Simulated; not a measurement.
# CHAlO (triplet): one geometry, many settings at a displaced geometry (v1)

Aim: run CHAlO (triplet) at one geometry under a spread of methods and options, and see what each costs and gives.

The runs use an electronic-structure code, Gaussian basis; the settings change from run to run.

22 further runs of the same task are left out: 4 that didn't finish, 18 set aside as unsound or not needed.

## 1. What is computed

The geometry is a PBE0/def2-TZVP stationary point (not a proven minimum) with its atoms shifted at random (size 0.040 Å).

4 atoms, charge 0, spin multiplicity 3.

Atoms are counted from 1 here; the program's logs count them from 0.

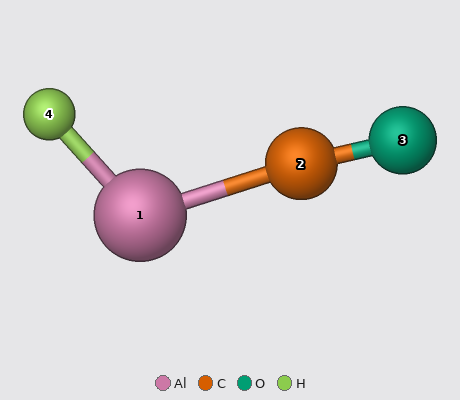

The geometry (aluminium pink, carbon orange, oxygen teal, hydrogen green); atoms are numbered from 1 in the order of the file.

Geometry (Å):

```xyz
4
CHAlO
Al   -0.0123   -0.1147    1.2907
C    -0.0131    0.0590   -0.6367
O     0.0348    0.0709   -1.8278
H    -0.0679    1.2408    2.0498
```

## 2. BCCD(T) on ROHF/def2-SVP

Contents of in.yaml:

```yaml
crystal:
  periodic: [false, false, false]
  atoms:
    - {symbol: Al, position_ang: [-0.012285, -0.114663, 1.290682]}
    - {symbol: C, position_ang: [-0.013118, 0.059003, -0.636670]}
    - {symbol: O, position_ang: [0.034846, 0.070905, -1.827807]}
    - {symbol: H, position_ang: [-0.067931, 1.240836, 2.049812]}
basis:
  gaussian: {orbitals: def2-SVP, fitting: {mean_field: def2-universal-jkfit}, point_charges: [{charge: -0.50, position_ang: [2.806, -0.079, 0.323]}]}
magnetization: {spin_polarized: false, initial_magnetization: 2}
correlation: {method: bccd_t, electrons: outside_noble_gas}
output: {forces: true}
```

Launch:

```bash
$ dft run in.yaml --threads 1 --pin off --events-out ev --progress --plain --max-ram 2393MiB
```

The log of the run, cut to the lines that bear on the results:

```text
Functional definition: HF
  name "HF"
  cite "Fock, Z. Phys. 61, 126 (1930) doi:10.1007/BF01340294"
  parent pbe
[...]
298 factors; integrals over basis functions are off by at most 3.9e-1 eV
[...]
mean field -9660.08778222 eV, -355.0016781540 hartree, gradient 3.1e-6 eV, S^2 2.000000; 5 other end points of the search recorded, 0 dependent functions left out
[...]
determinant -9660.08778222 eV, -355.0016781540 hartree, with singles and doubles -9669.86909459 eV, -355.3611347534 hartree
determinant -9659.26621310 eV, -354.9714860455 hartree, with singles and doubles -9668.83654012 eV, -355.3231890768 hartree
7 core orbitals not correlated: weight in the atoms' cores, before any rotation towards them, 1.000 or more for the frozen orbitals, at most 0.000 for the correlated occupied ones
reference -9660.08778222 eV, -355.0016781540 hartree; 8, 6 occupied and 36, 38 virtual orbitals, 298 factors
second order -9.29931220 eV of doubles, -0.04581663 eV of singles
cycle   1  -9.72906606 eV  change    5.2e-2 eV  update   2.6e-2
[...]
cycle  19  -9.73766969 eV  change   -8.4e-8 eV  update   3.7e-7
perturbative correction -0.43751201 eV, -0.0160782697 hartree
[...]
Total energy: -9670.26296392 eV, -355.3756091843 hartree
Atom 0 at    -0.012285    -0.114663     1.290682 Å, force     0.275460    -0.393936    -0.315154 eV/Å
Atom 1 at    -0.013118     0.059003    -0.636670 Å, force     0.094893     0.091527    -2.521488 eV/Å
Atom 2 at     0.034846     0.070905    -1.827807 Å, force    -0.121341    -0.065887     2.522250 eV/Å
Atom 3 at    -0.067931     1.240836     2.049812 Å, force    -0.001096     0.365752     0.199184 eV/Å
Dipole moment:     0.277767    -0.122382     0.114645 e Å
```

It took 9.5 s on 1 thread of Arm Neoverse V1, shared host.

From the report: correlation -10.1752 eV; largest double amplitude 0.06.

## 3. NEVPT4(SD)(4,4)/6-31G

Contents of in.yaml:

```yaml
crystal:
  periodic: [false, false, false]
  atoms:
    - {symbol: Al, position_ang: [-0.012285, -0.114663, 1.290682]}
    - {symbol: C, position_ang: [-0.013118, 0.059003, -0.636670]}
    - {symbol: O, position_ang: [0.034846, 0.070905, -1.827807]}
    - {symbol: H, position_ang: [-0.067931, 1.240836, 2.049812]}
basis:
  gaussian: {orbitals: 6-31G}
magnetization: {spin_polarized: false, initial_magnetization: 2}
correlation: {method: fic_nevpt4_sd, electrons: valence, active_space: {window: {electrons: 4, orbitals: 4}, states: [{multiplicity: 3, weights: [0.5, 0.5, 1, 0.5]}], root: 0}}
```

The command is unchanged.

The log of the run, cut to the lines that bear on the results:

```text
Functional definition: HF
  name "HF"
  cite "Fock, Z. Phys. 61, 126 (1930) doi:10.1007/BF01340294"
  parent pbe
[...]
665 factors; integrals over basis functions are off by at most 1.7e-7 eV
[...]
mean field -9661.98577467 eV, -355.0714280898 hartree, gradient 1.8e-6 eV, S^2 2.000000; 3 other end points of the search recorded, 0 dependent functions left out
reference -9661.98577467 eV, -355.0714280898 hartree; 15, 13 occupied and 18, 20 virtual orbitals, 665 factors
state -9661.06238808 eV, -355.0374942588 hartree
state -9660.70998298 eV, -355.0245436101 hartree
state -9658.09808389 eV, -354.9285580891 hartree
state -9655.85720717 eV, -354.8462073882 hartree
state -9661.06238808 eV, -355.0374942588 hartree; corrected -9668.86905697 eV, -355.3243840490 hartree
state -9660.70998298 eV, -355.0245436101 hartree; corrected -9667.38880218 eV, -355.2699856886 hartree
[...]
state -9662.03280576 eV, -355.0731564506 hartree
state -9660.55930318 eV, -355.0190062296 hartree
state -9657.73717734 eV, -354.9152950180 hartree
state -9655.39366543 eV, -354.8291725438 hartree
state -9662.03280576 eV, -355.0731564506 hartree; corrected -9668.98812441 eV, -355.3287596965 hartree
state -9660.55930318 eV, -355.0190062296 hartree; corrected -9667.49398071 eV, -355.2738509285 hartree
state -9657.73717734 eV, -354.9152950180 hartree; corrected -9665.48339555 eV, -355.1999632865 hartree
state -9655.39366543 eV, -354.8291725438 hartree; corrected -9662.41723683 eV, -355.0872840318 hartree
state -9661.06238808 eV, -355.0374942588 hartree; corrected -9668.86905697 eV, -355.3243840490 hartree
state -9660.70998298 eV, -355.0245436101 hartree; corrected -9667.38880218 eV, -355.2699856886 hartree
state -9658.09808389 eV, -354.9285580891 hartree; corrected -9665.55583814 eV, -355.2026255026 hartree
state -9655.85720717 eV, -354.8462073882 hartree; corrected -9663.39426074 eV, -355.1231889982 hartree
Total energy: -9668.86905697 eV, -355.3243840490 hartree
```

Run time: 2.1 s. Hardware: 1 thread of Arm Neoverse V1, shared host.

From the report: 36 determinants; active occupations (of the averaged states) 1.78, 0.80, 0.75, 0.67.

## 4. CCSD/cc-pVDZ

Contents of in.yaml:

```yaml
crystal:
  periodic: [false, false, false]
  atoms:
    - {symbol: Al, position_ang: [-0.012285, -0.114663, 1.290682]}
    - {symbol: C, position_ang: [-0.013118, 0.059003, -0.636670]}
    - {symbol: O, position_ang: [0.034846, 0.070905, -1.827807]}
    - {symbol: H, position_ang: [-0.067931, 1.240836, 2.049812]}
basis:
  gaussian: {orbitals: cc-pVDZ}
magnetization: {spin_polarized: true, initial_magnetization: 2}
hamiltonian: {xc: {name: B3LYP}}
correlation: {method: ccsd, electrons: valence}
output: {forces: true}
```

Same command.

The log of the run, cut to the lines that bear on the results:

```text
Functional definition: B3LYP
  name "B3LYP"
  cite "Stephens, Devlin, Chabalowski & Frisch, J. Phys. Chem. 98, 11623 (1994) doi:10.1021/j100096a001"
  cite "Becke, Phys. Rev. A 38, 3098 (1988) doi:10.1103/PhysRevA.38.3098"
  cite "Lee, Yang & Parr, Phys. Rev. B 37, 785 (1988) doi:10.1103/PhysRevB.37.785"
  cite "Vosko, Wilk & Nusair, Can. J. Phys. 58, 1200 (1980) doi:10.1139/p80-159"
[...]
486 factors; integrals over basis functions are off by at most 1.2e-3 eV
[...]
mean field -9695.47942996 eV, -356.3022972191 hartree, gradient 4.4e-6 eV, S^2 2.002816; 2 other end points of the search recorded, 0 dependent functions left out
7 core orbitals not correlated: weight in the atoms' cores, before any rotation towards them, 1.000 or more for the frozen orbitals, at most 0.000 for the correlated occupied ones
reference -9664.14417910 eV, -355.1507479897 hartree; 8, 6 occupied and 36, 38 virtual orbitals, 486 factors
second order -10.13411766 eV of doubles, -0.40560845 eV of singles
cycle   1  -9.75810437 eV  change    7.6e-1 eV  update   1.4e-1
[...]
cycle  17  -10.35292304 eV  change   -2.5e-6 eV  update   1.4e-6
[...]
Total energy: -9674.49710214 eV, -355.5312108940 hartree
Atom 0 at    -0.012285    -0.114663     1.290682 Å, force    -0.007451    -0.511190     0.249459 eV/Å
Atom 1 at    -0.013118     0.059003    -0.636670 Å, force     0.215151     0.188968    -3.719817 eV/Å
Atom 2 at     0.034846     0.070905    -1.827807 Å, force    -0.185776    -0.085026     3.289048 eV/Å
Atom 3 at    -0.067931     1.240836     2.049812 Å, force    -0.021924     0.407249     0.181310 eV/Å
Dipole moment:     0.003057    -0.084146     0.091624 e Å
```

Wall time 9.5 s (1 thread of Arm Neoverse V1, shared host).

From the report: ⟨S²⟩ of the determinant 2.003 (pure triplet: 2.00); correlation -10.3529 eV; T1 0.020; largest double amplitude 0.06. The orbitals are Kohn-Sham ones, so correlation energy and T1 don't compare with those on Hartree-Fock orbitals.

## 5. NEVPT4(SD)(8,5)/6-31G

Contents of in.yaml:

```yaml
crystal:
  periodic: [false, false, false]
  atoms:
    - {symbol: Al, position_ang: [-0.012285, -0.114663, 1.290682]}
    - {symbol: C, position_ang: [-0.013118, 0.059003, -0.636670]}
    - {symbol: O, position_ang: [0.034846, 0.070905, -1.827807]}
    - {symbol: H, position_ang: [-0.067931, 1.240836, 2.049812]}
basis:
  gaussian: {orbitals: 6-31G}
magnetization: {spin_polarized: false, initial_magnetization: 2}
correlation: {method: fic_nevpt4_sd, electrons: outside_noble_gas, active_space: {window: {electrons: 8, orbitals: 5}}}
```

The command is unchanged.

The log of the run:

```text
Functional definition: HF
  name "HF"
  cite "Fock, Z. Phys. 61, 126 (1930) doi:10.1007/BF01340294"
  parent pbe
  exchange = exact_x
  correlation = 0
373 factors; integrals over basis functions are off by at most 1.9e-4 eV
mean field evaluation 1: about -9659.5903 eV, gradient 2.6e1 eV
mean field evaluation 2: about -9659.6043 eV, gradient 2.6e1 eV
mean field evaluation 4: about -9661.9013 eV, gradient 2.4e0 eV
mean field evaluation 8: about -9661.9846 eV, gradient 2.0e-1 eV
mean field evaluation 16: about -9661.8753 eV, gradient 1.6e0 eV
mean field -9661.98544883 eV, -355.0714161157 hartree, gradient 1.8e-6 eV, S^2 2.000000; 3 other end points of the search recorded, 0 dependent functions left out
reference -9661.98544883 eV, -355.0714161157 hartree; 15, 13 occupied and 18, 20 virtual orbitals, 373 factors
state -9661.99435914 eV, -355.0717435635 hartree
state -9661.99435914 eV, -355.0717435635 hartree; corrected -9668.74029807 eV, -355.3196522466 hartree
WARN: 1 active orbitals are nearly empty or full. The corrections depend on them more than the energy does, and are more stable in an active space without them
Total energy: -9668.74029807 eV, -355.3196522466 hartree
```

Wall time 1.6 s (1 thread of Arm Neoverse V1, shared host).

From the report: 25 determinants; active occupations 2.00, 2.00, 2.00, 1.00, 1.00. The report marks this result as in doubt.

## 6. CASCI(4,3)/6-31G

Changes to in.yaml since step 5:

```diff
@@ -10,2 +10,2 @@
 magnetization: {spin_polarized: false, initial_magnetization: 2}
-correlation: {method: fic_nevpt4_sd, electrons: outside_noble_gas, active_space: {window: {electrons: 8, orbitals: 5}}}
+correlation: {active_space: {window: {electrons: 4, orbitals: 3}, fixed_orbitals: true, states: [{multiplicity: 3, weights: [0.5, 1, 1]}]}}
```

Launched as before.

The log of the run:

```text
Functional definition: HF
  name "HF"
  cite "Fock, Z. Phys. 61, 126 (1930) doi:10.1007/BF01340294"
  parent pbe
  exchange = exact_x
  correlation = 0
665 factors; integrals over basis functions are off by at most 1.7e-7 eV
mean field evaluation 1: about -9659.5899 eV, gradient 2.6e1 eV
mean field evaluation 2: about -9659.6044 eV, gradient 2.6e1 eV
mean field evaluation 4: about -9661.9017 eV, gradient 2.4e0 eV
mean field evaluation 8: about -9661.9849 eV, gradient 2.0e-1 eV
mean field evaluation 16: about -9661.8752 eV, gradient 1.6e0 eV
mean field -9661.98577467 eV, -355.0714280898 hartree, gradient 1.8e-6 eV, S^2 2.000000; 3 other end points of the search recorded, 0 dependent functions left out
reference -9661.98577467 eV, -355.0714280898 hartree; 15, 13 occupied and 18, 20 virtual orbitals, 665 factors
state -9661.98577467 eV, -355.0714280898 hartree
state -9654.49525536 eV, -354.7961565825 hartree
state -9653.37168265 eV, -354.7548660472 hartree
Total energy: -9655.54393014 eV, -354.8346946699 hartree
```

It took 0.49 s on 1 thread of Arm Neoverse V1, shared host.

From the report: 9 determinants; active occupations (of the averaged states) 1.40, 1.40, 1.20.

(Part 1 of 2 ends here.)
